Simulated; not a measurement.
**Single-point calculation of EuCdAu₅ (part 1 of 3)**

EuCdAu₅ (C2, 21 atoms in the cell), computed with DFT PBE, scalar-relativistic, plane waves, PAW, spin-polarised.

The structure derives from a Materials Project entry. It belongs to a series of runs on one base structure; here: the perfect crystal in a cell of 21 atoms. Figures and captions count atoms from 1; the log counts them from 0 in places.

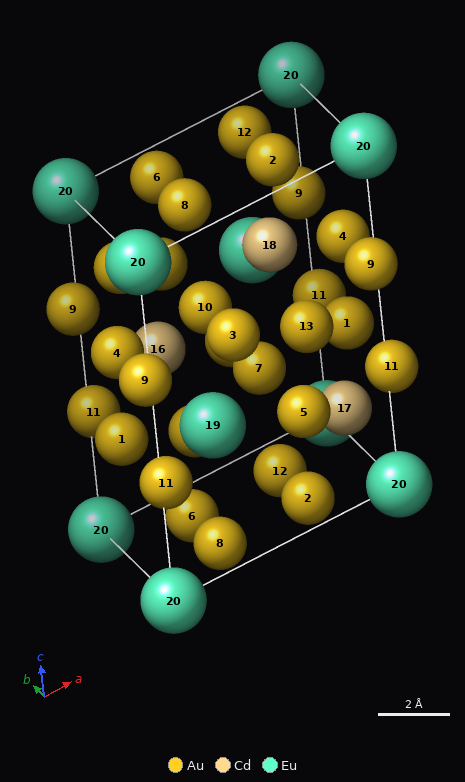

*The input geometry (spheres-only view of the cell of the calculation, seen slightly off an axis; atoms are numbered from 1 in the order of the input). An atom can appear more than once, as a periodic image.*

### The input
```yaml
crystal:
  lattice:
    - [0.0209215402, 5.1387578578, -5.1503309249]
    - [0.0209215402, -5.1387578578, -5.1503309249]
    - [-8.2526264376, 0.0, -5.0700645918]
  atoms:
    - { symbol: Au, position: [0.0276374022, 0.6390292644, 0.3333333333] }
    - { symbol: Au, position: [0.6943040689, 0.3056959311, 0.0] }
    - { symbol: Au, position: [0.3609707356, 0.9723625978, 0.6666666667] }
    - { symbol: Au, position: [0.9721743463, 0.3611589871, 0.6666666667] }
    - { symbol: Au, position: [0.6388410129, 0.0278256537, 0.3333333333] }
    - { symbol: Au, position: [0.3055076796, 0.6944923204, 1.0] }
    - { symbol: Au, position: [0.6379217227, 0.6380115052, 0.334024882] }
    - { symbol: Au, position: [0.3045883894, 0.3046781718, 0.0006915487] }
    - { symbol: Au, position: [0.971255056, 0.9713448385, 0.6673582154] }
    - { symbol: Au, position: [0.3619884948, 0.3620782773, 0.665975118] }
    - { symbol: Au, position: [0.0286551615, 0.028744944, 0.3326417846] }
    - { symbol: Au, position: [0.6953218282, 0.6954116106, 0.9993084513] }
    - { symbol: Au, position: [0.7493883148, 0.2506116852, 0.5] }
    - { symbol: Au, position: [0.4160549814, 0.9172783519, 0.1666666667] }
    - { symbol: Au, position: [0.0827216481, 0.5839450186, 0.8333333333] }
    - { symbol: Cd, position: [0.250688329, 0.749311671, 0.5] }
    - { symbol: Cd, position: [0.9173549957, 0.4159783377, 0.1666666667] }
    - { symbol: Cd, position: [0.5840216623, 0.0826450043, 0.8333333333] }
    - { symbol: Eu, position: [0.3335357235, 0.3331309431, 0.3333333333], spin: 7.39 }
    - { symbol: Eu, position: [0.0002023902, 0.9997976098, 1.0], spin: 7.39 }
    - { symbol: Eu, position: [0.6668690569, 0.6664642765, 0.6666666667], spin: 7.39 }
basis:
  ecutwfc: 420
  xc_grid: 2
kpoints:
  mp_grid: { grid: [3, 3, 3], shift: [0.0, 0.0, 0.0] }
hamiltonian:
  xc: pbe
scf:
  occupations: { method: gaussian, width: 0.05 }
  lower_state_search: "off"
output:
  forces: true
  stress: true
  eigenvalues: true
  populations: true
  hubbard: { sites: [{ species: Eu, l: f }] }
  write_density: true
  write_potential: true
  elf: true
  volumetric_format: npy
magnetization:
  spin_polarized: true
```

Run as:
```bash
dft run input.yaml --threads 8 --pin off --max-ram 14336MiB --backend cpu --events-out ev --progress --plain --runs-dir out
```

### The program's output
```
Eu: projections on atomic orbitals take those of the free atom [Kr 4d10] 4f7 5s2 5p6 5d0 6s2, of charge +0.00 (hamiltonian.pseudopotentials.projection_atoms); the dataset's partial waves leave at most 1.0e-3 of an orbital's norm unspanned inside its sphere
Engine: dft, aarch64-unknown-linux-gnu
Pseudopotentials: kind: paw
Pseudopotential: Au, paw, valence charge 19, recommended cutoff 420 eV (normal), Au.paw
Pseudopotential: Cd, paw, valence charge 20, recommended cutoff 420 eV (normal), Cd.paw
Pseudopotential: Eu, paw, valence charge 17, recommended cutoff 420 eV (normal), Eu.paw
Functional definition: PBE
  parameter kappa = 0.804
  parameter beta = 0.06672455060314922
  exchange = pbe_x(kappa = kappa, mu = beta*pi^2/3)
  correlation = pbe_c(beta = beta)
Crystal: 21 atoms, lattice volume = 437.923 Å³
Basis set: ecut = 420 eV, 8559 PW (Γ), exchange–correlation on 100×100×144 points (8 copies of the dense FFT grid, shifted against one another)
Bands: 251, of which v1, the nominal top of the filled ones, is band 198 counted from 1 (197 counted from 0)
Symmetry: 6 space group operations
Space group: C2 (ITA 5), of the structure as read, at distance tolerance 7.6e-5 Å
Magnetic group: BNS 5.13 (UNI 20), of the structure as read, at distance tolerance 7.6e-5 Å
k-points: 10 of 27 (time reversal used)
Non-local potential: Au, projectors of the file, l = 0: 3, l = 1: 2, l = 2: 2, l = 3: 1
Non-local potential: Cd, projectors of the file, l = 0: 3, l = 1: 2, l = 2: 2, l = 3: 1
Non-local potential: Eu, projectors of the file, l = 0: 3, l = 1: 2, l = 2: 2, l = 3: 3
PAW form: soft (Blöchl's): semilocal exchange-correlation on the pseudo side does not see the compensation charge
PAW one-centre angular grid: Au, 590 points (default); XC on 64 Gauss nodes
PAW one-centre angular grid: Cd, 590 points (default); XC on 64 Gauss nodes
PAW one-centre angular grid: Eu, 590 points (default); XC on 64 Gauss nodes
Initial density: superposition of atomic densities (chi_scale 0.1, normalization cell, long waves kept (reshape's long-wave potential 0.01 eV rms))
Starting moments: Σ|m| = 22.17 μB on 3 of 21 sites
Initial wavefunctions: pseudopotential atomic-orbital guess
Functional: x = pbe(κ = 0.804, μ = 0.2195149727645171), c = pbe(β = 0.06672455060314922)
SCF iter   1: F=—  HF=-248326.448286 eV  |F-HF|=—  |Δ(HF+E_count)|=         —  Δρ=1.72e-1 (↑1.72e-1 ↓1.33e-1)  dr2=1.04e2  dr2_m=7.94e1  M=22.908 μB ∫|m|=23.688 μB  β_m=1.00  ethr=3.10e-3  ⟨swp⟩=5.0  Hψ=15127  notcnv=0  defer=312
preconditioner: auto → Kerker (q_TF=auto, 2.683 Å⁻¹)  [metal: Δε(μ)=0.009 eV  Ē_g=9.193 eV  σ=0.050 eV  W_gap=0.10  n_scr=130 (ndim 8)  ℏωp=27.8 eV  f_vac=0.000  D(μ)=14.44/eV (n_scr^D=104)]
spin=Collinear: Kerker preconditioning applied to the charge; magnetization (m = ρ↑ − ρ↓) channel mixes plain (no charge-response kernel on spin).
SCF iter   2: F=—  HF=-248295.537279 eV  |F-HF|=—  |Δ(HF+E_count)|=    3.09e1  Δρ=3.65e-2 (↑3.65e-2 ↓3.32e-2)  dr2=2.66e1  dr2_m=1.40e0  M=21.984 μB ∫|m|=22.342 μB  β_m=1.00  ethr=3.10e-3  ⟨swp⟩=3.1  Hψ=10109  notcnv=0  defer=721
SCF iter   3: F=—  HF=-248296.162883 eV  |F-HF|=—  |Δ(HF+E_count)|=   6.26e-1  Δρ=3.01e-2 (↑3.01e-2 ↓9.30e-3)  dr2=6.64e0  dr2_m=8.77e-1  M=19.785 μB ∫|m|=20.375 μB  β_m=0.30  ethr=3.10e-3  ⟨swp⟩=3.3  Hψ=8621  notcnv=0  defer=725
SCF iter   4: F=—  HF=-248305.185237 eV  |F-HF|=—  |Δ(HF+E_count)|=    9.02e0  Δρ=2.20e-2 (↑2.20e-2 ↓8.48e-3)  dr2=4.60e0  dr2_m=3.64e-1  M=21.576 μB ∫|m|=21.817 μB  β_m=1.00  ethr=1.68e-3  ⟨swp⟩=2.9  Hψ=7531  notcnv=0  defer=730
SCF iter   5: F=—  HF=-248310.802657 eV  |F-HF|=—  |Δ(HF+E_count)|=    5.62e0  Δρ=3.24e-2 (↑3.24e-2 ↓7.58e-3)  dr2=5.36e0  dr2_m=7.79e-1  M=21.633 μB ∫|m|=21.811 μB  β_m=1.00  ethr=1.16e-3  ⟨swp⟩=2.8  Hψ=9227  notcnv=0  defer=733
SCF iter   6: F=—  HF=-248312.339463 eV  |F-HF|=—  |Δ(HF+E_count)|=    1.54e0  Δρ=3.03e-2 (↑3.03e-2 ↓5.36e-3)  dr2=4.58e0  dr2_m=7.43e-1  M=21.575 μB ∫|m|=21.729 μB  β_m=1.00  ethr=1.16e-3  ⟨swp⟩=3.1  Hψ=10647  notcnv=0  defer=725
SCF iter   7: F=—  HF=-248312.016930 eV  |F-HF|=—  |Δ(HF+E_count)|=   3.23e-1  Δρ=1.23e-2 (↑1.23e-2 ↓2.92e-3)  dr2=9.16e-1  dr2_m=1.26e-1  M=21.217 μB ∫|m|=21.389 μB  β_m=1.00  ethr=1.16e-3  ⟨swp⟩=3.7  Hψ=8920  notcnv=0  defer=750
SCF iter   8: F=—  HF=-248312.162198 eV  |F-HF|=—  |Δ(HF+E_count)|=   1.45e-1  Δρ=1.18e-2 (↑1.18e-2 ↓1.94e-3)  dr2=8.29e-1  dr2_m=1.18e-1  M=21.235 μB ∫|m|=21.414 μB  β_m=0.30  ethr=2.31e-4  ⟨swp⟩=2.7  Hψ=5262  notcnv=0  defer=750
Mixer restart at iter 8: flushing history
spin-set hold released at iteration 8 (site moments contracting): the magnetisation degrees of freedom join the quasi-Newton model from the next iteration; the mixer history was flushed
SCF iter   9: F=—  HF=-248312.180850 eV  |F-HF|=—  |Δ(HF+E_count)|=   1.87e-2  Δρ=1.41e-2 (↑1.41e-2 ↓1.99e-3)  dr2=6.99e-1  dr2_m=2.40e-1  M=20.173 μB ∫|m|=20.549 μB  β_m=0.21  ethr=2.09e-4  ⟨swp⟩=4.3  Hψ=9092  notcnv=0  defer=755
SCF iter  10: F=—  HF=-248312.143229 eV  |F-HF|=—  |Δ(HF+E_count)|=   3.76e-2  Δρ=5.07e-3 (↑5.07e-3 ↓1.49e-3)  dr2=2.11e-1  dr2_m=1.75e-2  M=20.984 μB ∫|m|=21.205 μB  β_m=0.17  ethr=1.77e-4  ⟨swp⟩=3.5  Hψ=6891  notcnv=0  defer=751
SCF iter  11: F=—  HF=-248312.144871 eV  |F-HF|=—  |Δ(HF+E_count)|=   1.64e-3  Δρ=2.12e-3 (↑2.12e-3 ↓1.13e-3)  dr2=6.61e-3  dr2_m=9.12e-3  M=20.694 μB ∫|m|=20.963 μB  β_m=0.27  ethr=5.32e-5  ⟨swp⟩=3.2  Hψ=6438  notcnv=0  defer=747
SCF iter  12: F=—  HF=-248312.147797 eV  |F-HF|=—  |Δ(HF+E_count)|=   2.93e-3  Δρ=8.51e-4 (↑8.51e-4 ↓6.20e-4)  dr2=2.09e-3  dr2_m=1.74e-3  M=20.714 μB ∫|m|=20.981 μB  β_m=0.56  ethr=1.67e-6  ⟨swp⟩=2.3  Hψ=7346  notcnv=0  defer=749
SCF iter  13: F=—  HF=-248312.150594 eV  |F-HF|=—  |Δ(HF+E_count)|=   2.80e-3  Δρ=1.61e-4 (↑1.49e-4 ↓1.61e-4)  dr2=5.63e-4  dr2_m=2.73e-5  M=20.701 μB ∫|m|=20.970 μB  β_m=0.63  ethr=5.27e-7  ⟨swp⟩=2.5  Hψ=7117  notcnv=0  defer=749
SCF iter  14: F=—  HF=-248312.150799 eV  |F-HF|=—  |Δ(HF+E_count)|=   2.04e-4  Δρ=5.26e-5 (↑5.26e-5 ↓4.36e-5)  dr2=9.55e-5  dr2_m=1.29e-6  M=20.687 μB ∫|m|=20.958 μB  β_m=0.74  ethr=1.42e-7  ⟨swp⟩=2.0  Hψ=6896  notcnv=0  defer=749
SCF iter  15: F=—  HF=-248312.150475 eV  |F-HF|=—  |Δ(HF+E_count)|=   3.24e-4  Δρ=5.96e-5 (↑5.96e-5 ↓2.10e-5)  dr2=4.56e-5  dr2_m=3.03e-6  M=20.683 μB ∫|m|=20.954 μB  β_m=0.87  ethr=2.41e-8  ⟨swp⟩=2.4  Hψ=7090  notcnv=0  defer=749
SCF iter  16: F=—  HF=-248312.150468 eV  |F-HF|=—  |Δ(HF+E_count)|=   6.92e-6  Δρ=4.80e-5 (↑4.80e-5 ↓6.74e-6)  dr2=1.28e-5  dr2_m=2.34e-6  M=20.683 μB ∫|m|=20.954 μB  β_m=0.93  ethr=1.15e-8  ⟨swp⟩=2.0  Hψ=6696  notcnv=0  defer=749
SCF iter  17: F=—  HF=-248312.150467 eV  |F-HF|=—  |Δ(HF+E_count)|=   7.86e-7  Δρ=2.23e-5 (↑2.23e-5 ↓2.01e-6)  dr2=2.52e-6  dr2_m=4.92e-7  M=20.684 μB ∫|m|=20.955 μB  β_m=0.94  ethr=3.23e-9  ⟨swp⟩=1.9  Hψ=5648  notcnv=0  defer=749
SCF iter  18: F=—  HF=-248312.150467 eV  |F-HF|=—  |Δ(HF+E_count)|=   9.99e-8  Δρ=5.89e-6 (↑5.89e-6 ↓9.52e-7)  dr2=1.38e-7  dr2_m=3.45e-8  M=20.685 μB ∫|m|=20.956 μB  β_m=0.97  ethr=6.37e-10  ⟨swp⟩=1.8  Hψ=4681  notcnv=0  defer=749
SCF iter  19: F=-248312.150467 eV  HF=-248312.150467 eV  |F-HF|=4.78e-8  |Δ(HF+E_count)|=   3.38e-9  Δρ=2.92e-6 (↑2.92e-6 ↓3.01e-7)  dr2=4.68e-8  dr2_m=8.62e-9  M=20.685 μB ∫|m|=20.955 μB  ethr=2.53e-11  ⟨swp⟩=16.2  Hψ=39064  notcnv=0
SCF 1 converged in 19 iterations: F = -248312.150467 eV  dr2 = 4.68e-8
  greatest PAW one-centre occupation: 1.000 electrons in one spin orbital (limit 2), on the Au atom at site 14 (counted from 0), in its partial waves of l = 0
```

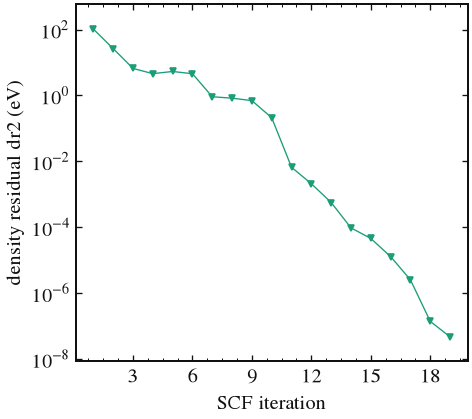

*Convergence of the self-consistent field: density residual dr2 against the SCF iteration.*

The residual falls almost steadily, with no more than small rises.

```
SCF converged after 19 iterations
Magnetization: 20.6851 μB (208.3426 up, 187.6574 down)
Absolute magnetization: 20.9626 μB (∫|ρ↑−ρ↓|, with the PAW one-centre terms)
Spin contamination: 0.2065 ħ² per cell (⟨S²⟩ above its minimum at these occupations)
Per-site moments (μB) at R_I (Å): [(-0.005310326535724142, 1.1685898428070058), (-0.005310326535723457, 1.1685898428070058), (-0.005310326535723848, 1.168589842807006), (-0.004599924812739611, 1.1688842167075726), (-0.004599924812738678, 1.1688842167075728), (-0.004599924812739978, 1.1688842167075726), (-0.004342016056482434, 1.1685898428070058), (-0.00434201605648162, 1.1685898428070058), (-0.004342016056481815, 1.168589842807006), (-0.004342016056482416, 1.1685898428070063), (-0.004342016056481553, 1.168589842807006), (-0.004342016056481958, 1.1685898428070063), (0.0016941482300848628, 1.1376797316590277), (0.0016941482300847847, 1.1376797316590268), (0.0016941482300845394, 1.1376797316590268), (-0.0013459467852842538, 1.1376797316590277), (-0.001345946785283723, 1.1376797316590268), (-0.001345946785283947, 1.1376797316590268), (6.716318313487593, 1.294334212819026), (6.71631831348759, 1.2943342128190265), (6.716318313487589, 1.2943342128190263)]
Free energy (F): -248312.150467 eV
Harris-Foulkes:  -248312.150467 eV  (|F-HF|=4.78e-8)
Internal energy: -248312.134995 eV  (E = F + TS)
E sigma→0 (E₀):  -248312.142731 eV
Entropy (-TS):   -0.015472 eV (-0.737 meV/atom)
Fermi energy:    16.651401 eV
--- Per-component energies (eV) ---
  E_band       = -5013.802424
  E_kinetic    = 11644.479641
  E_local      = -44622.312613  (includes V_loc(G=0)·N_el)
  E_nonlocal   = 2603.993017
  E_hartree    = 19233.019934
  E_xc         = -4490.068867
  E_vxc        = -5411.870642  (∫ρ·V_xc dr)
  E_paw        = -177000.433245  (= ΣΔE_a)
  E_vpaw       = -7694.162418  (= ΣTr[D̂ρ^β])
  E_aug_tail   = 0.021566  (compensation charges beyond the density's cutoff)
  E_ewald      = -55680.834427
  E_smearing   = -0.015472  (= −TS)
  E_closure    = -0.000000  (closes the sum)
  Σ components = -248312.150467   (vs F -248312.150467, Δ=0.00e0)
--- Forces (eV/Å), atoms counted from 1 ---
  atom   1  Au    -0.00000000     0.03335993    -0.00000000
  atom   2  Au    -0.00000000     0.03335993    -0.00000000
  atom   3  Au    -0.00000000     0.03335993    -0.00000000
  atom   4  Au    -0.00000000    -0.02185528    -0.00000000
  atom   5  Au    -0.00000000    -0.02185528    -0.00000000
  atom   6  Au    -0.00000000    -0.02185528    -0.00000000
  atom   7  Au     0.00167343     0.00044667     0.01799333
  atom   8  Au     0.00167343     0.00044667     0.01799333
  atom   9  Au     0.00167343     0.00044667     0.01799333
  atom  10  Au    -0.00167343     0.00044667    -0.01799333
  atom  11  Au    -0.00167343     0.00044667    -0.01799333
  atom  12  Au    -0.00167343     0.00044667    -0.01799333
  atom  13  Au    -0.00000000    -0.01344796    -0.00000000
  atom  14  Au    -0.00000000    -0.01344796    -0.00000000
  atom  15  Au    -0.00000000    -0.01344796    -0.00000000
  atom  16  Cd     0.00000000     0.00194496     0.00000000
  atom  17  Cd     0.00000000     0.00194496     0.00000000
  atom  18  Cd     0.00000000     0.00194496     0.00000000
  atom  19  Eu     0.00000000    -0.00089594     0.00000000
  atom  20  Eu     0.00000000    -0.00089594     0.00000000
  atom  21  Eu     0.00000000    -0.00089594     0.00000000
  max |Σ_I F_I| component: 2.88e-6 eV/Å
--- Stress (GPa, compression-positive) ---
        0.235938       0.000000       0.154140
        0.000000      -0.014751       0.000000
        0.154140       0.000000      -0.064099
  P = ⅓ Tr σ = 0.0524 GPa (0.524 kbar)
--- Band table (eV; the first three rows and the last of 20) ---
  k-point 0 ↑: bands = ["-88.8147", "-88.8132", "-88.8132", "-88.8129", "-88.8129", "-88.8114", "-88.8066", "-88.8066", "-88.8063", "-88.8047", "-88.8044", "-88.8044", "-88.7459", "-88.7459", "-88.7458", "-85.9714", "-85.9714", "-85.9714", "-47.0355", "-47.0351", "-47.0351", "-47.0298", "-47.0297", "-47.0297", "-47.0295", "-47.0294", "-47.0294", "-40.3234", "-40.3171", "-40.3171", "-40.3053", "-40.3017", "-40.2976", "-40.2976", "-40.2971", "-40.2960", "-40.2960", "-40.2946", "-40.2946", "-40.2704",
      "-40.2704", "-40.2618", "-40.2556", "-40.2555", "-40.2521", "-40.2521", "-40.2378", "-40.2378", "-40.2373", "-40.2373", "-40.2316", "-40.2307", "-40.2306", "-40.2306", "-40.2299", "-40.2201", "-40.2189", "-40.2189", "-40.2023", "-40.2023", "-40.2014", "-40.2014", "-40.1960", "-40.1960", "-40.1870", "-40.1728", "-40.1438", "-40.1438", "-40.1408", "-40.1408", "-40.1328", "-40.1298", "-24.5946", "-24.5941", "-24.5941", "-3.3669", "-3.3669", "-3.3669", "-3.3669", "-3.3600",
      "-3.3600", "-3.3325", "-3.3325", "-3.3291", "7.5187", "7.7910", "7.7963", "7.8469", "7.8685", "7.8685", "7.9518", "7.9518", "7.9534", "7.9534", "7.9675", "7.9675", "7.9949", "7.9949", "8.0467", "8.1415", "10.0986", "10.0986", "10.4038", "10.5447", "10.5447", "10.8129", "10.8129", "10.8178", "10.8178", "11.0420", "11.0668", "11.1224", "11.1224", "11.1417", "11.3645", "11.3680", "11.4181", "11.4181", "11.4279", "11.4279",
      "11.4639", "11.4639", "11.6837", "11.6837", "11.7663", "11.8447", "11.8447", "11.8892", "11.9008", "11.9008", "11.9058", "11.9058", "12.0687", "12.1385", "12.1488", "12.1488", "12.1628", "12.3727", "12.3727", "12.3862", "12.3862", "12.4712", "12.4718", "12.5346", "12.5346", "12.5723", "12.5723", "12.9280", "12.9316", "13.0889", "13.0889", "13.0924", "13.0924", "13.2105", "13.2105", "13.2375", "13.2926", "13.3083", "13.3129", "13.3499",
      "13.4798", "13.5204", "13.5204", "13.5296", "13.5296", "13.5434", "13.5434", "13.7343", "13.7343", "13.8720", "13.9008", "13.9786", "13.9786", "14.0169", "14.0169", "14.1413", "14.1541", "14.3486", "14.3486", "14.5063", "14.5063", "14.5124", "14.5124", "15.4195", "15.4195", "15.4474", "15.4596", "16.3295", "16.3350", "16.3617", "16.3617", "16.4014", "16.4277", "16.4299", "16.4302", "16.4322", "16.4322", "16.4329", "16.4329", "16.4349",
      "16.4349", "16.4392", "16.4605", "16.4605", "16.4606", "16.4606", "16.4687", "16.4887", "16.4887", "16.5868", "16.5898", "16.7601", "16.7618", "17.1529", "17.1529", "18.8619", "18.8619", "18.8760", "18.8760", "19.2340", "19.2340", "19.7120", "19.9935", "20.0079", "20.2049", "20.2049", "20.3071", "20.3071", "20.3307", "20.4559", "21.8932", "21.8932", "21.9060", "21.9060", "22.2019", "22.2019", "22.5651", "22.5651", "22.9039", "23.0182",
      "23.0460", "23.3456", "23.4088", "23.4757", "23.4962", "25.1835", "25.1835", "25.2124", "25.2124", "25.4666", "25.4666"]
```

Run time: the PBE single point behind this (21 atoms in its input) needed 86 s (wall time) on 8 threads of Arm Neoverse V2, with a peak memory of 4.9 GiB. The host was shared, and the program was a development build.
